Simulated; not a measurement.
# Magnons of MnO

MnO (space group P6₃mc, No. 186), with a = 3.372 Å and c = 5.386 Å. Magnons computed with PBEsol with a Hubbard term (U − J = 4.0 eV on Mn, a chosen value on which the result depends), from exchange couplings between the atomic moments.

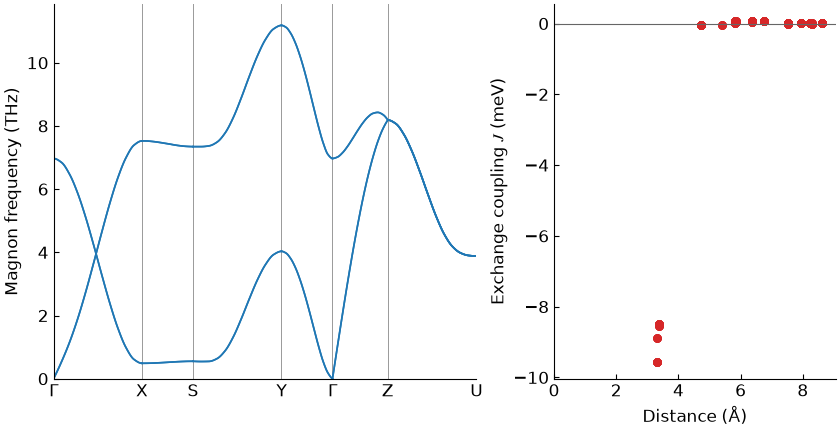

The order computed is antiferromagnetic, with moments of 3.89 μB on Mn. Of the magnetic orders that were compared for this material it has the lowest energy; the real crystal may still order differently. Four branches, one for each magnetic atom of the cell and coinciding in pairs, reach up to 11.18 THz, at Y. From Γ towards X the energy starts out roughly in proportion to the wavevector, as it should in an antiferromagnet. The right-hand panel shows the strongest couplings. The largest, −9.6 meV between Mn atoms 3.32 Å apart, favours antiparallel moments. Energies are minus the sum of J e·e′ over all pairs, each counted twice, with unit vectors e. The energy of a magnon is set by couplings divided by the moment that turns. Here that is 4.9 μB an atom, more than the 3.9 μB inside the region counted as the atom: part of the spin density lies outside it. The path runs in the Brillouin zone of the magnetic cell, which is smaller than that of the crystal. Spin–orbit coupling, which would open a small gap at Γ, is left out.

Cost of the run (SCF, exchange couplings and bands, from a saved state, PBEsol+U, spin-polarised, MnO, 8 atoms, k-mesh 10×5×6, cutoff 420 eV): 44 min of wall time on 2 threads of Arm Neoverse V1, shared host. The earlier runs whose files it reads are not counted.
